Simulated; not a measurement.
# Geometry relaxation of Cu (part 1 of 2)

The run: geometry relaxation of Cu (4 atoms in the cell). Method and program: DFT LDA, scalar-relativistic, plane waves, PAW, no spin polarisation.

The structure derives from a Materials Project entry. Figures and captions count atoms from 1; the log counts them from 0 in places.

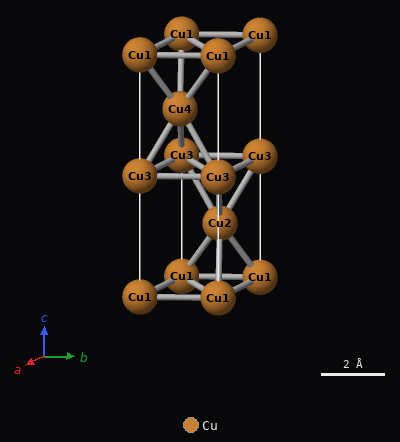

The structure as given in the input (ball-and-stick view of the cell of the calculation, seen at an oblique angle; atoms are numbered from 1 in the order of the input).

### Input
```yaml
crystal:
  lattice:
    - [2.4914830728, 0.0, 0.0]
    - [-1.2457415364, 2.1576876341, 0.0]
    - [0.0, 0.0, 8.1090048151]
  atoms:
    - { symbol: Cu, position: [0.0, 0.0, 0.0] }
    - { symbol: Cu, position: [0.3333333333, 0.6666666667, 0.25] }
    - { symbol: Cu, position: [0.0, 0.0, 0.5] }
    - { symbol: Cu, position: [0.6666666667, 0.3333333333, 0.75] }
basis:
  ecutwfc: 420
kpoints:
  mp_grid: { grid: [18, 18, 6] }
hamiltonian:
  xc: lda
scf:
  occupations: { method: gaussian, width: 0.1 }
output:
  forces: true
  stress: true
  eigenvalues: true
relax:
  adjacent_minimum: "off"
  f_tol: 0.005
  max_steps: 80
  cell: { stress_tol: 0.05 }
```

Command:
```bash
dft run input.yaml --threads 1 --pin off --max-ram 3072MiB --backend cpu --events-out ev --progress --plain --runs-dir out
```

### Output
```
Engine: dft, x86_64-unknown-linux-gnu
Pseudopotentials: kind: paw
Pseudopotential: Cu, paw, valence charge 19, recommended cutoff 420 eV (normal), Cu.paw
Functional definition: SPW92
  exchange = slater_x
  correlation = pw_c
Crystal: 4 atoms, lattice volume = 43.593 Å³
Basis set: ecut = 420 eV, 837 PW (Γ)
Bands: 46, of which v1, the nominal top of the filled ones, is band 38 counted from 1 (37 counted from 0)
Symmetry: 24 space group operations
Space group: P63/mmc (ITA 194), of the structure as read, at distance tolerance 3.5e-5 Å
k-points: 148 of 1944
Non-local potential: Cu, projectors of the file, l = 0: 3, l = 1: 2, l = 2: 3, l = 3: 1
PAW form: soft (Blöchl's): semilocal exchange-correlation on the pseudo side does not see the compensation charge
PAW frozen core: Cu, regenerated for the run's functional, and the local potential with it (the file was generated under x = pbe(κ = 0.804, μ = 0.2195149727645171), c = pbe(β = 0.06672455060314922))
PAW one-centre angular grid: Cu, 590 points (default); XC on 64 Gauss nodes
Initial density: superposition of atomic densities (neutral atoms: chi_scale 0, normalization atom), corrected by the library's trained network
Initial wavefunctions: pseudopotential atomic-orbital guess
Functional: x = slater, c = lda
SCF iter   1: F=—  HF=-26222.894564 eV  |F-HF|=—  |Δ(HF+E_count)|=         —  Δρ=2.37e-2  dr2=1.08e-1  ethr=1.77e-3  ⟨swp⟩=5.2  Hψ=21339  notcnv=0  defer=199
preconditioner: auto → Kerker (q_TF=auto, 2.993 Å⁻¹)  [metal: Δε(μ)=0.027 eV  Ē_g=11.441 eV  σ=0.100 eV  W_gap=0.15  n_scr=12 (ndim 8)  ℏωp=37.3 eV  f_vac=0.000  D(μ)=1.41/eV (n_scr^D=6)]
SCF iter   2: F=—  HF=-26222.867160 eV  |F-HF|=—  |Δ(HF+E_count)|=   2.74e-2  Δρ=2.51e-3  dr2=9.79e-4  ethr=1.42e-4  ⟨swp⟩=2.0  Hψ=11766  notcnv=0  defer=391
SCF iter   3: F=—  HF=-26222.866353 eV  |F-HF|=—  |Δ(HF+E_count)|=   8.07e-4  Δρ=2.58e-3  dr2=1.14e-3  ethr=1.29e-6  ⟨swp⟩=2.2  Hψ=10204  notcnv=0  defer=391
SCF iter   4: F=—  HF=-26222.865975 eV  |F-HF|=—  |Δ(HF+E_count)|=   3.78e-4  Δρ=7.91e-4  dr2=1.14e-4  ethr=1.29e-6  ⟨swp⟩=2.2  Hψ=9515  notcnv=0  defer=391
SCF iter   5: F=—  HF=-26222.865949 eV  |F-HF|=—  |Δ(HF+E_count)|=   2.62e-5  Δρ=2.04e-4  dr2=1.15e-5  ethr=1.50e-7  ⟨swp⟩=2.2  Hψ=8999  notcnv=0  defer=391
SCF iter   6: F=—  HF=-26222.865954 eV  |F-HF|=—  |Δ(HF+E_count)|=   5.25e-6  Δρ=3.93e-5  dr2=4.58e-7  ethr=1.51e-8  ⟨swp⟩=1.2  Hψ=6449  notcnv=0  defer=391
SCF iter   7: F=—  HF=-26222.865954 eV  |F-HF|=—  |Δ(HF+E_count)|=   1.17e-7  Δρ=2.62e-5  dr2=2.49e-7  ethr=1.32e-10  ⟨swp⟩=8.1  Hψ=31355  notcnv=0
SCF iter   8: F=-26222.865954 eV  HF=-26222.865954 eV  |F-HF|=7.29e-9  |Δ(HF+E_count)|=   4.80e-8  Δρ=3.99e-6  dr2=1.00e-8  ethr=1.32e-10  ⟨swp⟩=2.8  Hψ=23182  notcnv=0
SCF 1 converged in 8 iterations: F = -26222.865954 eV  dr2 = 1.00e-8
  greatest PAW one-centre occupation: 1.000 electrons in one spin orbital (limit 2), on the Cu atom at site 2 (counted from 0), in its partial waves of l = 0
relax step   1: F+E_penalty+E_count = -26222.86595421 eV  Δ(F+E_penalty+E_count) = +0.000e0 eV  max|allowed force component| = 8.095e-18 eV/Å  Δτ_max = 0.0000 Å  P = -0.072 GPa  Ω = 43.593 Å³  (8 SCF iters, dr2 threshold 1.00e-7 eV, accepted)
Crystal: 4 atoms, lattice volume = 43.584 Å³
Basis set: ecut = 420 eV, 825 PW (Γ)
Initial density: handed on by an earlier stage of this run
Initial wavefunctions: those handed on with the density
iter 1 solved again at ethr=6.39e-9 eV; its pass at ethr=3.10e-3 eV (dr2=4.86e-6 eV) is discarded
SCF iter   1: F=—  HF=-26222.866136 eV  |F-HF|=—  |Δ(HF+E_count)|=         —  Δρ=1.30e-4  dr2=3.25e-6  ethr=6.39e-9  ⟨swp⟩=3.1  Hψ=30149  notcnv=0
preconditioner: auto → Kerker (q_TF=auto, 2.993 Å⁻¹)  [metal: Δε(μ)=0.026 eV  Ē_g=11.523 eV  σ=0.100 eV  W_gap=0.14  n_scr=12 (ndim 8)  ℏωp=37.3 eV  f_vac=0.000  D(μ)=1.39/eV (n_scr^D=6)]
SCF iter   2: F=—  HF=-26222.866135 eV  |F-HF|=—  |Δ(HF+E_count)|=   8.52e-7  Δρ=5.48e-5  dr2=5.10e-7  ethr=4.28e-9  ⟨swp⟩=2.4  Hψ=9568  notcnv=0
iter 3 did not close the SCF: its close was put off for the readings that it lacked (scf_convergence_deferred on its scf_iter line)
SCF iter   3: F=-26222.866135 eV  HF=-26222.866135 eV  |F-HF|=1.29e-7  |Δ(HF+E_count)|=   1.80e-7  Δρ=2.32e-5  dr2=1.56e-7  ethr=6.71e-10  ⟨swp⟩=2.4  Hψ=9840  notcnv=0
iter 4 did not close the SCF: its close was put off for the readings that it lacked (scf_convergence_deferred on its scf_iter line)
SCF iter   4: F=-26222.866135 eV  HF=-26222.866135 eV  |F-HF|=1.67e-9  |Δ(HF+E_count)|=   2.00e-8  Δρ=6.45e-6  dr2=1.29e-8  ethr=2.05e-10  ⟨swp⟩=2.3  Hψ=9250  notcnv=0
iter 5 did not close the SCF: its close was put off for the readings that it lacked (scf_convergence_deferred on its scf_iter line)
SCF iter   5: F=-26222.866135 eV  HF=-26222.866135 eV  |F-HF|=4.11e-10  |Δ(HF+E_count)|=  2.36e-10  Δρ=1.39e-6  dr2=7.73e-10  ethr=1.70e-11  ⟨swp⟩=2.0  Hψ=9622  notcnv=0
SCF iter   6: F=-26222.866135 eV  HF=-26222.866135 eV  |F-HF|=7.64e-11  |Δ(HF+E_count)|=  2.07e-10  Δρ=6.52e-7  dr2=1.10e-10  ethr=1.02e-12  ⟨swp⟩=1.0  Hψ=17397  notcnv=0
SCF 2 converged in 6 iterations: F = -26222.866135 eV  dr2 = 1.10e-10
  greatest PAW one-centre occupation: 1.000 electrons in one spin orbital (limit 2), on the Cu atom at site 0 (counted from 0), in its partial waves of l = 0
relax step   2: F+E_penalty+E_count = -26222.86613480 eV  Δ(F+E_penalty+E_count) = -1.806e-4 eV  max|allowed force component| = 4.626e-18 eV/Å  Δτ_max = 0.0000 Å  P = -0.039 GPa  Ω = 43.584 Å³  energy of the carried Pulay correction = +6.422e-6 eV  (6 SCF iters, dr2 threshold 4.00e-7 eV, accepted)
Crystal: 4 atoms, lattice volume = 43.582 Å³
iter 1 solved again at ethr=1.82e-8 eV; its pass at ethr=3.10e-3 eV (dr2=1.39e-5 eV) is discarded
SCF iter   1: F=—  HF=-26222.866305 eV  |F-HF|=—  |Δ(HF+E_count)|=         —  Δρ=2.27e-4  dr2=6.00e-6  ethr=1.82e-8  ⟨swp⟩=3.1  Hψ=31730  notcnv=0
preconditioner: auto → Kerker (q_TF=auto, 2.993 Å⁻¹)  [metal: Δε(μ)=0.019 eV  Ē_g=11.540 eV  σ=0.100 eV  W_gap=0.11  n_scr=12 (ndim 8)  ℏωp=37.3 eV  f_vac=0.000  D(μ)=1.41/eV (n_scr^D=6)]
SCF iter   2: F=—  HF=-26222.866302 eV  |F-HF|=—  |Δ(HF+E_count)|=   2.47e-6  Δρ=1.21e-4  dr2=1.94e-6  ethr=7.89e-9  ⟨swp⟩=1.0  Hψ=6811  notcnv=0
iter 3 did not close the SCF: its close was put off for the readings that it lacked (scf_convergence_deferred on its scf_iter line)
SCF iter   3: F=-26222.866301 eV  HF=-26222.866302 eV  |F-HF|=2.00e-7  |Δ(HF+E_count)|=   6.13e-7  Δρ=2.62e-5  dr2=2.11e-7  ethr=2.55e-9  ⟨swp⟩=2.0  Hψ=11514  notcnv=0
iter 4 did not close the SCF: its close was put off for the readings that it lacked (scf_convergence_deferred on its scf_iter line)
SCF iter   4: F=-26222.866302 eV  HF=-26222.866302 eV  |F-HF|=2.12e-8  |Δ(HF+E_count)|=   3.56e-8  Δρ=1.13e-5  dr2=3.95e-8  ethr=2.78e-10  ⟨swp⟩=2.0  Hψ=9724  notcnv=0
iter 5 did not close the SCF: its close was put off for the readings that it lacked (scf_convergence_deferred on its scf_iter line)
SCF iter   5: F=-26222.866302 eV  HF=-26222.866302 eV  |F-HF|=1.38e-9  |Δ(HF+E_count)|=   1.04e-8  Δρ=2.40e-6  dr2=2.42e-9  ethr=5.19e-11  ⟨swp⟩=2.3  Hψ=10007  notcnv=0
SCF iter   6: F=-26222.866302 eV  HF=-26222.866302 eV  |F-HF|=1.89e-10  |Δ(HF+E_count)|=  8.59e-10  Δρ=7.99e-7  dr2=1.52e-10  ethr=3.19e-12  ⟨swp⟩=1.1  Hψ=17586  notcnv=0
SCF 3 converged in 6 iterations: F = -26222.866302 eV  dr2 = 1.52e-10
relax step   3: F+E_penalty+E_count = -26222.86630158 eV  Δ(F+E_penalty+E_count) = -1.668e-4 eV  max|allowed force component| = 9.252e-18 eV/Å  Δτ_max = 0.0000 Å  P = -0.035 GPa  Ω = 43.582 Å³  energy of the carried Pulay correction = +8.382e-6 eV  (6 SCF iters, dr2 threshold 3.29e-7 eV, accepted)
Initial wavefunctions: pseudopotential atomic-orbital guess (no wavefunctions were taken with the density)
iter 1 solved again at ethr=7.97e-10 eV; its pass at ethr=3.10e-3 eV (dr2=6.06e-7 eV) is discarded
SCF iter   1: F=—  HF=-26222.866294 eV  |F-HF|=—  |Δ(HF+E_count)|=         —  Δρ=4.10e-6  dr2=9.60e-10  ethr=7.97e-10  ⟨swp⟩=4.1  Hψ=45765  notcnv=0
preconditioner: auto → Kerker (q_TF=auto, 2.993 Å⁻¹)  [metal: Δε(μ)=0.019 eV  Ē_g=11.540 eV  σ=0.100 eV  W_gap=0.10  n_scr=12 (ndim 8)  ℏωp=37.3 eV  f_vac=0.000  D(μ)=1.41/eV (n_scr^D=6)]
SCF iter   2: F=—  HF=-26222.866294 eV  |F-HF|=—  |Δ(HF+E_count)|=   1.21e-7  Δρ=2.34e-6  dr2=4.21e-10  ethr=1.26e-12  ⟨swp⟩=2.1  Hψ=12442  notcnv=0
SCF iter   3: F=—  HF=-26222.866294 eV  |F-HF|=—  |Δ(HF+E_count)|=  3.86e-10  Δρ=7.05e-7  dr2=4.51e-11  ethr=1.00e-12  ⟨swp⟩=2.5  Hψ=10058  notcnv=0
iter 4 did not close the SCF: its close was put off for the readings that it lacked (scf_convergence_deferred on its scf_iter line)
SCF iter   4: F=-26222.866294 eV  HF=-26222.866294 eV  |F-HF|=7.28e-12  |Δ(HF+E_count)|=  7.28e-12  Δρ=9.21e-8  dr2=3.13e-12  ethr=1.00e-12  ⟨swp⟩=1.0  Hψ=6808  notcnv=0
iter 5 did not close the SCF: its close was put off for the readings that it lacked (scf_convergence_deferred on its scf_iter line)
SCF iter   5: F=-26222.866294 eV  HF=-26222.866294 eV  |F-HF|=3.64e-12  |Δ(HF+E_count)|=  7.28e-12  Δρ=5.94e-8  dr2=1.88e-12  ethr=1.00e-12  ⟨swp⟩=1.0  Hψ=6808  notcnv=0
iter 6 did not close the SCF: its close was put off for the readings that it lacked (scf_convergence_deferred on its scf_iter line)
SCF iter   6: F=-26222.866294 eV  HF=-26222.866294 eV  |F-HF|=3.64e-12  |Δ(HF+E_count)|=    0.00e0  Δρ=3.32e-8  dr2=3.17e-13  ethr=1.00e-12  ⟨swp⟩=1.0  Hψ=6808  notcnv=0
iter 7 did not close the SCF: its close was put off for the readings that it lacked (scf_convergence_deferred on its scf_iter line)
SCF iter   7: F=-26222.866294 eV  HF=-26222.866294 eV  |F-HF|=0.00e0  |Δ(HF+E_count)|=  7.28e-12  Δρ=9.45e-9  dr2=4.75e-14  ethr=1.00e-12  ⟨swp⟩=1.0  Hψ=6808  notcnv=0
SCF iter   8: F=-26222.866294 eV  HF=-26222.866294 eV  |F-HF|=7.28e-12  |Δ(HF+E_count)|=    0.00e0  Δρ=7.52e-9  dr2=1.74e-14  ethr=1.00e-12  ⟨swp⟩=1.2  Hψ=14464  notcnv=0
SCF 4 converged in 8 iterations: F = -26222.866294 eV  dr2 = 1.74e-14
relax step   4: F+E_penalty+E_count = -26222.86629408 eV  Δ(F+E_penalty+E_count) = +7.496e-6 eV  max|allowed force component| = 9.252e-18 eV/Å  Δτ_max = 0.0000 Å  P = -0.035 GPa  Ω = 43.582 Å³  stress off target by 4.12e-2 GPa  SCF on the basis re-selected at this cell (its energy is not comparable with the rows above)  (8 SCF iters)
```

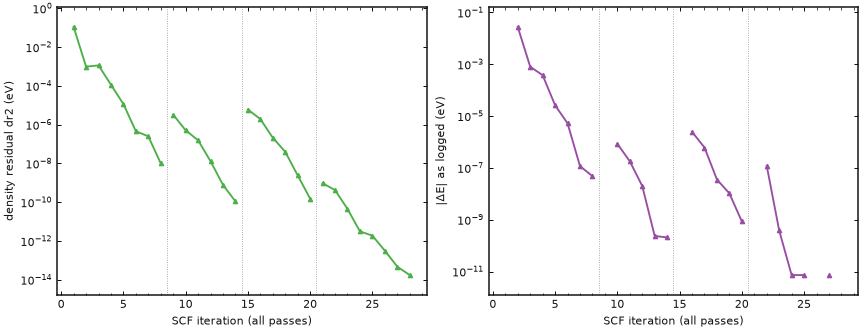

Convergence of the self-consistent field: density residual dr2 and size of the energy change against the SCF iteration. The dotted lines part the SCF passes of the relaxation: geometry steps, rejected trials and re-solves on a re-selected basis. The passes take 8, 6, 6 and 8 iterations.

The LDA cell relaxation behind this (4 atoms in its input) took 2.3 min on one thread of Intel Xeon at 2.5 GHz (Skylake/Cascade Lake), with a peak memory of 0.51 GiB. The host was shared, so the time is rough. The program was a development build.
